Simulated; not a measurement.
# CsBr (Pm-3m): heat capacity C_V against temperature, fitted and tested on a withheld row

The database entry behind the starting cell differs from later determinations by our own check (0.1 to 0.3 % short, probably kX units), so it need not match the best structure at ambient conditions.

System: CsBr (Pm-3m), 1 Cs and 1 Br in the cell. Cell as run: a = 4.389, b = 4.389, c = 4.389 Å, angles 90.0, 90.0, 90.0°, 2 atoms. From the study “CsBr (Pm-3m): from the cell to its phonons”.

Method: DFT PBE, scalar-relativistic, plane waves, PAW. Settings shared by all rows: cutoff 420 eV, 6×6×6 k-mesh, 2×2×2 q-mesh, fixed occupations. Without the field, the optical modes at Γ form one degenerate level at 55 cm⁻¹. With the macroscopic field of the longitudinal modes the top of the zone-centre spectrum lies at 100 cm⁻¹, against 55 cm⁻¹ without it. The q mesh stands for a supercell only 8.8 Å across, so branches between the solved wavevectors are rough. Spin-orbit coupling is left out, which can matter for the heavy elements here. These are harmonic frequencies at zero temperature: anharmonic shifts, linewidths and thermal expansion are left out.

Harmonic thermodynamic functions per atom, from the density of states. Interpolated from a 2×2×2 q mesh, rough between the solved points.

The table, with one value held back:

| temperature (K) | heat capacity C_V (J/mol-atom/K) |
| --- | --- |
| 0 | 0.00 |
| 50 | 20.56 |
| 100 | 23.71 |
| 200 | 24.62 |
| 300 | 24.80 |
| 400 | 24.86 |
| 500 | 24.89 |
| 600 | 24.90 |
| 700 | 24.91 |
| 800 | 24.92 |
| 900 | 24.92 |
| 1000 | ? |

**Question.** What heat capacity C_V should the row at temperature = 1000 K hold? Fit a suitable law to the other rows.

**Law.** At high temperature the harmonic heat capacity approaches 3R as C_V = 3R (1 − Θ²/20T² + b/T⁴), a parabola in 1/T², with Θ the second-moment Debye temperature. Only rows above 0.85 × 3R are used. In symbols, C_V = c0 + c1 w + c2 w², w = 10⁴/T², with heat capacity C_V in J/mol-atom/K.

**Fit.** Least squares on 9 rows gives c0 = 24.9381, c1 = -1.2765 and c2 = 0.048243.

| temperature (K) | w | computed | fit | computed − fit |
| --- | --- | --- | --- | --- |
| 100 | 1 | 23.71 | 23.710 | 0.000 |
| 200 | 0.25 | 24.62 | 24.622 | -0.002 |
| 300 | 0.11111 | 24.80 | 24.797 | 0.003 |
| 400 | 0.0625 | 24.86 | 24.859 | 0.001 |
| 500 | 0.04 | 24.89 | 24.887 | 0.003 |
| 600 | 0.027778 | 24.90 | 24.903 | -0.003 |
| 700 | 0.020408 | 24.91 | 24.912 | -0.002 |
| 800 | 0.015625 | 24.92 | 24.918 | 0.002 |
| 900 | 0.012346 | 24.92 | 24.922 | -0.002 |

The intercept, 24.94, stands against 3R = 24.94 J/(mol K). From the linear term, Θ = √(−20 × 10⁴ c1 / c0) = 101 K.

**Prediction.** At temperature = 1000 K, w = 0.01, so the law predicts 24.925 J/mol-atom/K. The computed value is 24.93 J/mol-atom/K, within one unit of its last digit of the prediction. The row lies beyond the fitted rows, so this is an extrapolation. The miss is of the size of the rounding of the printed values.

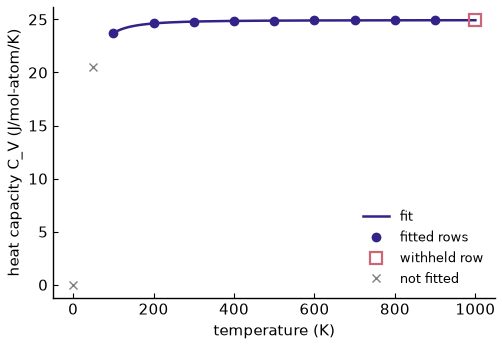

The rows, the fitted law and the withheld row.

Measured cost: 13 s on 4 threads of Arm Neoverse V1, shared host (DFPT phonons, PBE, CsBr, 2 atoms, k-mesh 6×6×6, cutoff 420 eV, q-mesh 2×2×2).

[Hosts, paths, dates, database ids (printed as entryN), source tags and the programs' standing remarks are cut or masked in the printed files.]
